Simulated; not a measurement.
# Density of states of LaAuSb by PBE, PBE+U and LDA

LaAuSb in the hexagonal space group P6₃/mmc, with a = 4.638 Å and c = 16.831 Å. The same cell was run with PBE, PBE+U and LDA. Each set counts from its own Fermi level. Curves are smoothed (Gaussian, σ = 0.1 eV). An effective U acts on La f (6 eV).

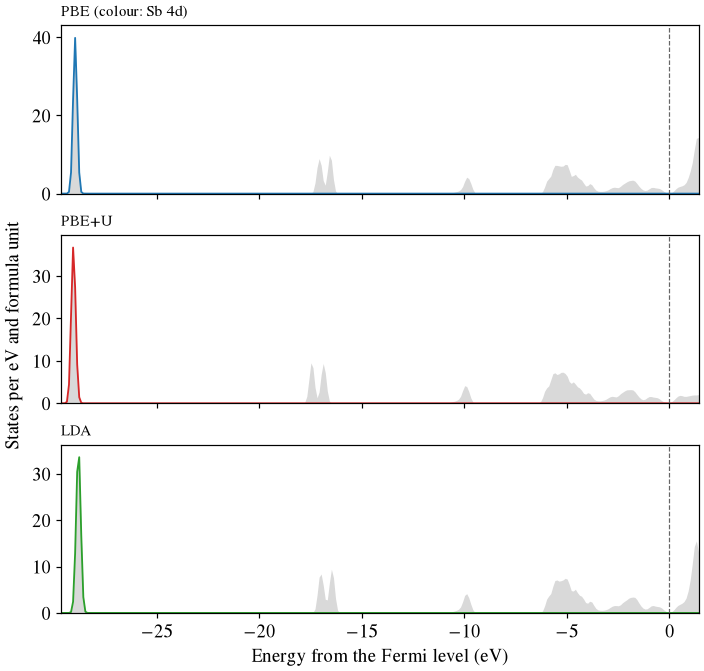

Means are taken over the group of filled bands that holds most of a shell.

| level | states at the Fermi level (per eV and formula unit) | mean energy of filled Sb 4d (eV) | mean energy of filled Au 5d (eV) |
| --- | --- | --- | --- |
| PBE | 0.046 | −28.97 | −4.78 |
| PBE+U | 0.078 | −29.05 | −4.83 |
| LDA | 0.044 | −28.81 | −4.75 |

Counted from the Fermi level, the filled Sb 4d states lie at −28.81 eV on average with LDA and at −29.05 eV with PBE+U.

Spin–orbit coupling is left out; it splits the Au 5d level in two, over 1 eV apart.

Values given without a source come from calculations.

Run times and hardware (SCF, bands and DOS, LaSbAu, 12 atoms, k-mesh 12×12×2, cutoff 420 eV, dense mesh 12×12×4), all on 4 threads of Arm Neoverse N1, shared host:

| level | wall time |
| --- | --- |
| PBE | 4.4 min |
| PBE+U | 5.4 min |
| LDA | 4.4 min |
